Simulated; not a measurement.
**NbAgO3 (Pm-3m): a soft mode frozen in**

Which phase does NbAgO3 (Pm-3m) fall into along its unstable mode, and how much energy does it gain?

Main program and level: unnamed code; DFT PBEsol, scalar-relativistic, plane waves, PAW; PAW set soft_1.

### 1. Set-up

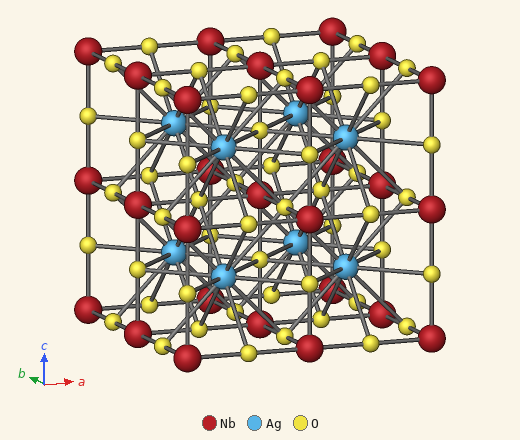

Start, viewed slightly off an axis; niobium red, silver blue, oxygen yellow. 2×2×2 cells are drawn. Some periodic images of atoms are drawn too.

### 2. Response at finite wavevector

The cell comes from relaxations at this level that are not shown. Stability and thermal properties need the whole zone. Linear response on a 4×4×4 q mesh gives force constants as far as a supercell of that size would, and the tensors from the zone-centre run are typed in so that the long-range dipole term is interpolated apart.

The input, input.yaml:

```yaml
crystal:
  lattice:
    - [3.9502618676, 0.0, 0.0]
    - [0.0, 3.9502618676, 0.0]
    - [0.0, 0.0, 3.9502618676]
  atoms:
    - { symbol: Nb, position: [0.0, 0.0, 0.0] }
    - { symbol: Ag, position: [0.5, 0.5, 0.5] }
    - { symbol: O, position: [0.5, 0.0, 0.0] }
    - { symbol: O, position: [0.0, 0.5, 0.0] }
    - { symbol: O, position: [0.0, 0.0, 0.5] }
kpoints:
  mp_grid: { grid: [8, 8, 8] }
hamiltonian:
  xc: pbesol
  pseudopotentials: { kind: paw, paw: { folder: soft_1 }, xc_functional: pbe }
scf:
  occupations: { method: fixed }
output:
  eigenvalues: true
phonons:
  method: dfpt
  qmesh: [4, 4, 4]
  temperatures: { t_max: 1000, t_step: 50 }
  qpath:
    path:
      - [[0.0, 0.0, 0.0], [0.0, 0.5, 0.0], [0.5, 0.5, 0.0], [0.0, 0.0, 0.0], [0.5, 0.5, 0.5], [0.0, 0.5, 0.0]]
      - [[0.5, 0.5, 0.5], [0.5, 0.5, 0.0]]
    npoints: 10
  non_analytic_term:
    high_frequency_dielectric_tensor: [[7.9058, 0.0, 0.0], [0.0, 7.9058, 0.0], [0.0, 0.0, 7.9058]]
    born_effective_charges:
      - { species: Nb, tensor: [[9.7984, 0.0, 0.0], [0.0, 9.7984, 0.0], [0.0, 0.0, 9.7984]] }
      - { species: Ag, tensor: [[1.5883, 0.0, 0.0], [0.0, 1.5883, 0.0], [0.0, 0.0, 1.5883]] }
      - { species: O, tensor: [[-7.6545, 0.0, 0.0], [0.0, -1.8661, 0.0], [0.0, 0.0, -1.8661]] }
      - { species: O, tensor: [[-1.8661, 0.0, 0.0], [0.0, -7.6545, 0.0], [0.0, 0.0, -1.8661]] }
      - { species: O, tensor: [[-1.8661, 0.0, 0.0], [0.0, -1.8661, 0.0], [0.0, 0.0, -7.6545]] }
    source: "zone-centre run at this cell"
```

On the command line:

```bash
> dft run input.yaml --threads 4 --pin off --max-ram 10240MiB --backend cpu --events-out ev --progress --plain --runs-dir out
```

Numbers of over 12 decimals in the logs are rounded to 6 here.

The log of the run:

```text
Engine: dft, aarch64-unknown-linux-gnu
Pseudopotentials: kind: paw
Pseudopotential: Nb, paw, valence charge 13, recommended cutoff 420 eV (normal), soft_1/Nb.paw
Pseudopotential: Ag, paw, valence charge 19, recommended cutoff 420 eV (normal), soft_1/Ag.paw
Pseudopotential: O, paw, valence charge 6, recommended cutoff 420 eV (normal), soft_1/O.paw
Functional definition: PBEsol
  exchange = pbesol_x
  correlation = pbesol_c
Crystal: 5 atoms, lattice volume = 61.642 Å³
Basis set: ecut = 420 eV, 1213 PW (Γ), exchange–correlation on 54×54×54 points (8 copies of the dense FFT grid, shifted against one another)
Bands: 30, of which v1, the nominal top of the filled ones, is band 25 counted from 1 (24 counted from 0)
Symmetry: 48 space group operations
k-points: 35 of 512
Non-local potential: Nb, projectors of the file, l = 0: 3, l = 1: 2, l = 2: 2, l = 3: 1
Non-local potential: Ag, projectors of the file, l = 0: 3, l = 1: 2, l = 2: 2, l = 3: 1
Non-local potential: O, projectors of the file, l = 0: 2, l = 1: 2, l = 2: 1
PAW form: soft (Blöchl's): semilocal exchange-correlation on the pseudo side does not see the compensation charge
PAW frozen core: Nb, regenerated for the run's functional, and the local potential with it (the file was generated under x = pbe(κ = 0.804, μ = 0.219515), c = pbe(β = 0.066725))
PAW frozen core: Ag, regenerated for the run's functional, and the local potential with it (the file was generated under x = pbe(κ = 0.804, μ = 0.219515), c = pbe(β = 0.066725))
PAW frozen core: O, regenerated for the run's functional, and the local potential with it (the file was generated under x = pbe(κ = 0.804, μ = 0.219515), c = pbe(β = 0.066725))
PAW one-centre angular grid: Nb, 590 points (default); XC on 64 Gauss nodes
PAW one-centre angular grid: Ag, 590 points (default); XC on 64 Gauss nodes
PAW one-centre angular grid: O, 110 points (default); XC on 64 Gauss nodes
Initial density: superposition of atomic densities (chi_scale 0.1, normalization cell, long waves kept (reshape's long-wave potential 0.01 eV rms))
Initial wavefunctions: pseudopotential atomic-orbital guess
Functional: x = pbesol(κ = 0.804, μ = 0.123457), c = pbesol(β = 0.046)
SCF iter   1: F=—  HF=-13703.012413 eV  |F-HF|=—  |Δ(HF+E_count)|=         —  Δρ=8.30e-2  dr2=4.71e0  ethr=3.10e-3  ⟨swp⟩=4.0  Hψ=3362  notcnv=0  defer=58
preconditioner: auto → Resta (q_TF=auto, 2.635 Å⁻¹)  ε∞=5.4  [insulator: Δε(μ)=1.488 eV  Ē_g=14.276 eV  n_scr=18 (ndim 8)  ℏωp=29.9 eV  f_vac=0.000  ε∞_Penn≈5.4]
SCF iter   2: F=—  HF=-13701.914535 eV  |F-HF|=—  |Δ(HF+E_count)|=    1.10e0  Δρ=3.82e-2  dr2=4.57e-1  ethr=3.10e-3  ⟨swp⟩=2.7  Hψ=2234  notcnv=0  defer=43
SCF iter   3: F=—  HF=-13701.843326 eV  |F-HF|=—  |Δ(HF+E_count)|=   7.12e-2  Δρ=1.53e-2  dr2=8.94e-2  ethr=9.14e-4  ⟨swp⟩=2.1  Hψ=1593  notcnv=0  defer=82
SCF iter   4: F=—  HF=-13701.841611 eV  |F-HF|=—  |Δ(HF+E_count)|=   1.71e-3  Δρ=4.64e-3  dr2=7.64e-3  ethr=1.79e-4  ⟨swp⟩=2.1  Hψ=1673  notcnv=0  defer=92
SCF iter   5: F=—  HF=-13701.841448 eV  |F-HF|=—  |Δ(HF+E_count)|=   1.63e-4  Δρ=1.17e-3  dr2=5.21e-4  ethr=1.53e-5  ⟨swp⟩=2.0  Hψ=1597  notcnv=0  defer=94
SCF iter   6: F=—  HF=-13701.841617 eV  |F-HF|=—  |Δ(HF+E_count)|=   1.69e-4  Δρ=2.61e-4  dr2=2.68e-5  ethr=1.04e-6  ⟨swp⟩=2.0  Hψ=1791  notcnv=0  defer=93
SCF iter   7: F=—  HF=-13701.841627 eV  |F-HF|=—  |Δ(HF+E_count)|=   9.77e-6  Δρ=3.84e-5  dr2=9.87e-7  ethr=5.36e-8  ⟨swp⟩=2.2  Hψ=1479  notcnv=0  defer=35
SCF iter   8: F=—  HF=-13701.841628 eV  |F-HF|=—  |Δ(HF+E_count)|=   6.28e-7  Δρ=8.22e-6  dr2=3.90e-8  ethr=1.97e-9  ⟨swp⟩=2.5  Hψ=1759  notcnv=0  defer=35
SCF iter   9: F=—  HF=-13701.841628 eV  |F-HF|=—  |Δ(HF+E_count)|=   1.92e-8  Δρ=2.24e-6  dr2=4.16e-9  ethr=7.80e-11  ⟨swp⟩=2.0  Hψ=1677  notcnv=0  defer=35
SCF iter  10: F=—  HF=-13701.841628 eV  |F-HF|=—  |Δ(HF+E_count)|=  2.29e-10  Δρ=4.93e-7  dr2=9.57e-11  ethr=8.32e-12  ⟨swp⟩=2.0  Hψ=1475  notcnv=0  defer=35
SCF iter  11: F=-13701.841628 eV  HF=-13701.841628 eV  |F-HF|=0.00e0  |Δ(HF+E_count)|=  3.64e-12  Δρ=1.27e-7  dr2=6.59e-12  ethr=1.00e-12  ⟨swp⟩=11.3  Hψ=5426  notcnv=0
SCF 1 converged in 11 iterations: F = -13701.841628 eV  dr2 = 6.59e-12
  greatest PAW one-centre occupation: 1.000 electrons in one spin orbital (limit 2), on the Ag atom at site 1 (counted from 0), in its partial waves of l = 0
NSCF: frozen V_eff on 35 k-points
NSCF: frozen V_eff on 125 k-points
DFPT response loops at q = (0, 0, 0) (fractional): preconditioner auto → Resta (q_TF=auto, 2.635 Å⁻¹)  ε∞=6.5 (no band partly filled); β = 1.00, the filter's whole step (`scf.mixing.beta` (0.50) is not read by the response loops at its default; to damp them type it under 1.00, their step now; it binds the ground state too); Broyden in place of MSR1
NSCF: frozen V_eff on 400 k-points
DFPT response loops at q = (0, 0, 0.25) (fractional): mixed as the last ones told, above
NSCF: frozen V_eff on 250 k-points
DFPT response loops at q = (0, 0, -0.5) (fractional): mixed as the last ones told, above
NSCF: frozen V_eff on 640 k-points
DFPT response loops at q = (0, 0.25, 0.25) (fractional): mixed as the last ones told, above
NSCF: frozen V_eff on 400 k-points
DFPT response loops at q = (0, 0.25, -0.5) (fractional): mixed as the last ones told, above
NSCF: frozen V_eff on 250 k-points
DFPT response loops at q = (0, -0.5, -0.5) (fractional): mixed as the last ones told, above
NSCF: frozen V_eff on 1024 k-points
DFPT response loops at q = (0.25, 0.25, 0.25) (fractional): mixed as the last ones told, above
NSCF: frozen V_eff on 640 k-points
DFPT response loops at q = (0.25, 0.25, -0.5) (fractional): mixed as the last ones told, above
NSCF: frozen V_eff on 400 k-points
DFPT response loops at q = (0.25, -0.5, -0.5) (fractional): mixed as the last ones told, above
NSCF: frozen V_eff on 250 k-points
DFPT response loops at q = (-0.5, -0.5, -0.5) (fractional): mixed as the last ones told, above
SCF converged after 11 iterations
Free energy (F): -13701.841628 eV
Harris-Foulkes:  -13701.841628 eV  (|F-HF|=0.00e0)
Internal energy: -13701.841628 eV  (E = F + TS)
E sigma→0 (E₀):  -13701.841628 eV
Fermi energy:    10.717965 eV
--- Per-component energies (eV) ---
  E_band       = -422.876056
  E_kinetic    = 1345.166130
  E_local      = -4078.911941  (includes V_loc(G=0)·N_el)
  E_nonlocal   = 285.634573
  E_hartree    = 1722.390813
  E_xc         = -532.263383
  E_vxc        = -669.622443  (∫ρ·V_xc dr)
  E_paw        = -7385.765861  (= ΣΔE_a)
  E_vpaw       = -749.926686  (= ΣTr[D̂ρ^β])
  E_aug_tail   = 0.002596  (compensation charges beyond the density's cutoff)
  E_ewald      = -5058.711867
  E_core_change = 0.617313  (= ΣΔE_core)
  E_smearing   = -0.000000  (= −TS)
  E_closure    = 0.000000  (closes the sum)
  Σ components = -13701.841628   (vs F -13701.841628, Δ=0.00e0)
--- Band table (eV; the first three rows and the last of 35) ---
  k-point 0: bands = [... 21 lower, 9.2286, 9.5980, 9.5980, 9.5980, 12.3014, 12.3014, 12.3014, 12.3728, ... 1 higher]
  k-point 1: bands = [... 21 lower, 9.4784, 9.6498, 9.6705, 9.6705, 12.2760, 12.7232, 12.7232, 12.7756, ... 1 higher]
  k-point 2: bands = [... 21 lower, 9.3595, 10.0838, 10.0998, 10.0998, 12.2134, 13.6170, 13.6170, 13.6968, ... 1 higher]
  k-point 34: bands = [... 21 lower, 9.4164, 10.3595, 10.3595, 10.3595, 14.0650, 15.9615, 15.9615, 15.9615, ... 1 higher]
--- Phonons (Γ-DFPT): 4 representative perturbations + reference (Σ response iterations 12) ---
  ASR residual: 3.397e-4 → 0.000e0 eV/Å²; symmetrization residual: 9.013e-6 eV/Å²
  ASR residual per site (eV/Å²): 2.14e-4 5.03e-5 3.40e-4 3.40e-4 3.40e-4
  Γ frequencies (cm⁻¹): -179.23 -179.23 -179.23 0.00 0.00 0.00 56.28 56.28 56.28 105.96 105.96 105.96 499.00 499.00 499.00
--- Phonons (arbitrary-q DFPT): 10 irreducible q on the 4×4×4 mesh ---
  q = [0.0000, 0.0000, 0.0000] (star 1, of the zone-centre solve; hermiticity 1.79e-6, symmetrization 1.47e-12): -179.23 -179.23 -179.23 -0.00 0.00 0.00 56.28 56.28 56.28 105.96 105.96 105.96 499.00 499.00 499.00
  q = [0.0000, 0.0000, 0.2500] (star 6, 9 solved perturbations in 1560 linear systems a pass and spin channel, the states on 200 of 512 k-point pairs; hermiticity 5.00e-7, symmetrization 1.36e-12): -138.78 -138.78 34.15 34.15 55.82 55.82 59.67 127.94 181.05 189.84 189.84 372.64 492.01 492.01 811.16
  q = [0.0000, 0.0000, -0.5000] (star 3, 9 solved perturbations in 975 linear systems a pass and spin channel, the states on 125 of 512 k-point pairs; hermiticity 4.27e-7, symmetrization 1.42e-12): -122.50 -122.50 41.51 41.51 48.94 48.94 73.27 142.37 228.17 257.79 257.79 410.27 482.22 482.22 825.60
  q = [0.0000, 0.2500, 0.2500] (star 12, 9 solved perturbations in 2460 linear systems a pass and spin channel, the states on 320 of 512 k-point pairs; hermiticity 6.89e-7, symmetrization 9.09e-14): -95.81 -35.48 34.90 43.01 49.21 158.42 164.01 164.87 201.90 232.91 257.08 375.25 483.85 533.85 841.95
  q = [0.0000, 0.2500, -0.5000] (star 12, 15 solved perturbations on 200 of 512 k-point pairs; hermiticity 4.71e-7, symmetrization 9.24e-15): -88.67 -76.76 41.63 42.29 44.14 165.38 179.82 201.61 256.42 256.47 323.61 398.82 472.57 534.51 859.52
  q = [0.0000, -0.5000, -0.5000] (star 3, 9 solved perturbations in 975 linear systems a pass and spin channel, the states on 125 of 512 k-point pairs; hermiticity 4.53e-7, symmetrization 1.68e-13): -162.33 -85.56 40.84 40.84 43.19 201.22 201.22 255.16 255.16 358.20 358.20 383.27 459.32 538.82 884.31
  q = [0.2500, 0.2500, 0.2500] (star 8, 4 solved perturbations in 1376 linear systems a pass and spin channel, the states on 512 of 512 k-point pairs; hermiticity 6.62e-7, symmetrization 7.72e-13): -46.37 33.67 33.67 42.03 42.03 42.24 212.84 212.84 234.91 294.93 294.93 373.42 519.94 519.94 869.18
  q = [0.2500, 0.2500, -0.5000] (star 12, 9 solved perturbations in 2460 linear systems a pass and spin channel, the states on 320 of 512 k-point pairs; hermiticity 3.85e-7, symmetrization 6.92e-13): -92.80 21.27 40.29 41.95 45.18 60.69 207.40 228.81 313.24 314.84 331.37 389.80 506.05 524.01 886.52
  q = [0.2500, -0.5000, -0.5000] (star 6, 9 solved perturbations in 1560 linear systems a pass and spin channel, the states on 200 of 512 k-point pairs; hermiticity 4.27e-7, symmetrization 1.43e-13): -159.11 -35.81 -35.81 44.71 44.71 46.08 214.69 317.54 317.54 360.89 360.89 377.00 497.44 516.67 906.48
  q = [-0.5000, -0.5000, -0.5000] (star 1, 4 solved perturbations in 350 linear systems a pass and spin channel, the states on 125 of 512 k-point pairs; hermiticity 6.18e-8, symmetrization 1.13e-12): -155.93 -155.93 -155.93 48.51 48.51 48.51 334.11 334.11 334.11 370.49 370.49 370.49 492.61 492.61 923.82
  sum rule: each row above includes the acoustic sum rule's correction from the zone centre's row sums; it moved no ω² by more than (2.40 cm⁻¹)²
  mesh force constants: q→R imaginary residual 7.60e-19; ASR residual 3.397e-4 → 0.000e0 eV/Å²; symmetrization residual 1.421e-14 eV/Å²
  interpolated dispersion: 63 rows × 15 modes
  density of states and harmonic sums: on the 16×16×16 q-mesh, interpolated from the force constants of a 4×4×4 supercell (with the dipole–dipole term of supplied tensors)
  largest difference from the sums on the solved wave vectors: F 3.46e-2 eV, S 5.83e-5 and C_V 2.35e-5 eV/K
  zero-point energy: 0.229812 eV/cell   skipped modes (ω ≤ 0): 286, of them read as no rigid motion or as one in doubt: 283 (1.584e0 modes/cell left out, lowest -179.23 cm⁻¹)   left out of the sums: 1.06e-1 of the cell's modes: C_V's classical limit lies that fraction below 3 k_B per atom; for a crystal, a wire or a layer, F and S can be off by more, and a phonons.interpolated_qmesh denser along its periods is the remedy for the sampling
```

Wall time 12 min (4 threads of Arm Neoverse V2, shared host); peak memory 2.3 GiB.

The column dr2 measures how far the density is from self-consistency, as an energy; F and HF (Harris–Foulkes) agree once it is small.

Numbers from this step:

* gap on the k-mesh: 1.403 eV
* volume per atom: 12.33 Å³
* sum-rule residual before enforcement: 3.40e-4 eV/Å²
* lowest frequency on the path: -179.2 cm⁻¹
* point group: m-3m
* highest frequency on the path or at a solved wavevector: 923.8 cm⁻¹
* highest optical mode at the zone centre (no LO-TO term): 499 cm⁻¹
* lowest optical zone-centre mode: -179.2 cm⁻¹
* lowest mode on the q mesh (acoustic modes at Γ apart): -179.2 cm⁻¹

Frequencies (cm⁻¹) solved at each irreducible wavevector; negative means imaginary. Frequencies by wavevector, by row:

```
q in reciprocal lattice units  star  mode 1  mode 2  mode 3  mode 4  mode 13  mode 14  mode 15
                        0 0 0     1  -179.2  -179.2  -179.2       0      499      499      499
                     0 0 0.25     6  -138.8  -138.8    34.1    34.1      492      492    811.2
                     0 0 -0.5     3  -122.5  -122.5    41.5    41.5    482.2    482.2    825.6
                  0 0.25 0.25    12   -95.8   -35.5    34.9      43    483.9    533.9      842
                  0 0.25 -0.5    12   -88.7   -76.8    41.6    42.3    472.6    534.5    859.5
                  0 -0.5 -0.5     3  -162.3   -85.6    40.8    40.8    459.3    538.8    884.3
               0.25 0.25 0.25     8   -46.4    33.7    33.7      42    519.9    519.9    869.2
               0.25 0.25 -0.5    12   -92.8    21.3    40.3      42    506.1      524    886.5
               0.25 -0.5 -0.5     6  -159.1   -35.8   -35.8    44.7    497.4    516.7    906.5
               -0.5 -0.5 -0.5     1  -155.9  -155.9  -155.9    48.5    492.6    492.6    923.8
```

Interpolated from a 4×4×4 q mesh, with the LO-TO term (at Γ the limit along the path; where Γ stands inside the path, tables give the limit on arrival). Phonon branches along the path, in cm⁻¹:

```
    point  branch 1  branch 2  branch 3  branch 4  branch 12  branch 13  branch 14  branch 15
        Γ      -179      -179         0         0        344        499        499        787
        X      -122      -122        42        42        410        482        482        826
        M      -162       -86        41        41        383        459        539        884
        Γ      -179      -179         0         0        344        499        499        787
        R      -156      -156      -156        48        370        493        493        924
        X      -122      -122        42        42        410        482        482        826
jump to R      -156      -156      -156        48        370        493        493        924
        M      -162       -86        41        41        383        459        539        884
```

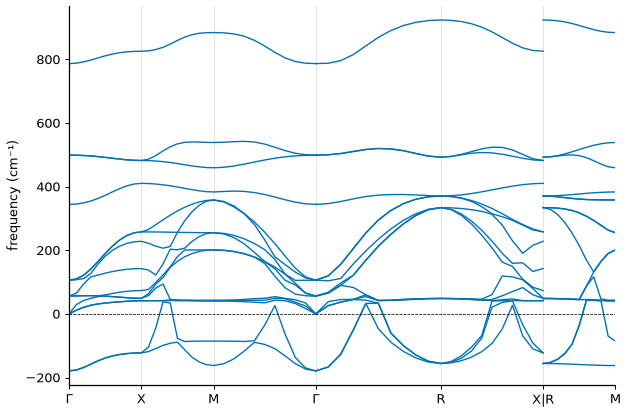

Phonon branches along the path.

Symmetry leaves 10 wavevectors to solve. The lowest mode among them, the acoustic zeros apart, lies at Γ and is imaginary, 179.2i cm⁻¹, so the energy falls along it.

### 3. The mode frozen in, largest atomic shift 0 Å

The mode followed lies at q = (0, -0.5, -0.5) with frequency 162.3i cm⁻¹, one of the unstable modes though not the softest. At small amplitude the distorted cell has space group no. 127 by a symmetry search on the positions. The undistorted cell that holds it gives the zero of energy on the same k mesh.

System of this step: NbAgO3. It takes space group Pm-3m (No. 221, cubic). Conventional cell: a = 3.950 Å, b = 3.950 Å, c = 3.950 Å, α = 90.00°, β = 90.00°, γ = 90.00°. Nb has 6 O at 1.98 Å nearest. Nearest to Ag lie 12 O at 2.79 Å. Nearest to O lie 2 Nb at 1.98 Å. O has 2 Nb at 1.98 Å nearest. Farther neighbours and most contacts between anions are not listed.

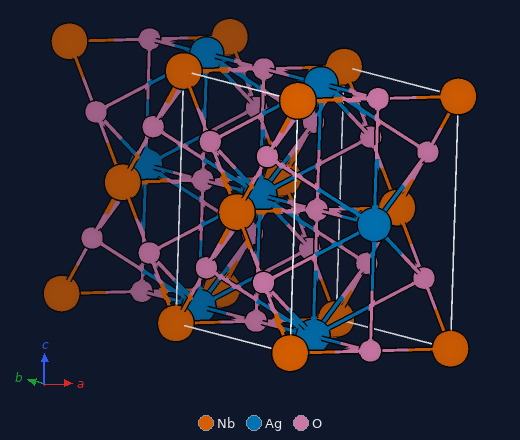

The cell of this step (niobium orange, silver blue, oxygen pink). 1×2×1 cells are drawn. Some periodic images of atoms are drawn too.

The input, input.yaml:

```yaml
crystal:
  lattice:
    - [-3.9502618676, 0.0, 0.0]
    - [0.0, -3.9502618676, -3.9502618676]
    - [0.0, -3.9502618676, 3.9502618676]
  atoms:
    - { symbol: Nb, position: [0.0, 0.5, 0.5] }
    - { symbol: Nb, position: [0.0, 0.0, 0.0] }
    - { symbol: Ag, position: [0.5, 0.0, 0.5] }
    - { symbol: Ag, position: [0.5, 0.5, 0.0] }
    - { symbol: O, position: [0.5, 0.5, 0.5] }
    - { symbol: O, position: [0.5, 0.0, 0.0] }
    - { symbol: O, position: [0.0, 0.25, 0.25] }
    - { symbol: O, position: [0.0, 0.75, 0.75] }
    - { symbol: O, position: [0.0, 0.25, 0.75] }
    - { symbol: O, position: [0.0, 0.75, 0.25] }
kpoints:
  mp_grid: { grid: [8, 6, 6] }
hamiltonian:
  xc: pbesol
  pseudopotentials: { kind: paw, paw: { folder: soft_1 }, xc_functional: pbe }
scf:
  occupations: { method: gaussian, width: 0.02 }
output:
  forces: true
  stress: true
  eigenvalues: true
```

The log of the run:

```text
[...]
Crystal: 10 atoms, lattice volume = 123.284 Å³
Basis set: ecut = 420 eV, 2441 PW (Γ), exchange–correlation on 54×80×80 points (8 copies of the dense FFT grid, shifted against one another)
Bands: 60, of which v1, the nominal top of the filled ones, is band 50 counted from 1 (49 counted from 0)
Symmetry: 32 space group operations
[...]
k-points: 50 of 288
[...]
k-point 0: bands = [... 46 lower, 9.5980, 10.1289, 10.1289, 10.7180, 12.3014, 12.3014, 12.3014, 12.3728, ... 5 higher]
  k-point 1: bands = [... 46 lower, 9.7262, 10.0524, 10.1140, 10.6154, 12.4860, 12.4960, 12.5352, 12.8711, ... 5 higher]
  k-point 2: bands = [... 46 lower, 9.9705, 10.0674, 10.0836, 10.3570, 12.9532, 13.0006, 13.1130, 13.9352, ... 5 higher]
  k-point 49: bands = [... 46 lower, 10.1289, 10.1289, 10.7179, 10.7179, 14.8177, 14.8177, 14.8177, 14.8177, ... 5 higher]
[key lines of the parts left out:]
SCF converged after 8 iterations
Free energy (F): -27403.683169 eV
Fermi energy:    11.419637 eV
P = ⅓ Tr σ = -0.0089 GPa (-0.089 kbar)
```

Wall time 5.5 s (4 threads); peak memory 0.63 GiB; 21 s of CPU time.

This step gave:

```yaml
pressure: -0.008898 GPa
energy_from_the_undistorted_cell: 0 meV/atom
```

At this level the gap is 1.40 eV on the k-mesh of the self-consistent run, which can miss the band edges.

(Continued in part 2 of 2.)

[Logs are printed without paths, hosts, clocks, repeated set-up lines and the standing remarks that a program may print on its own settings, such as how far it seeks lower states.]

[Hosts, paths, dates, database ids (printed as entryN), source tags and the programs' standing remarks are cut or masked in the printed files.]
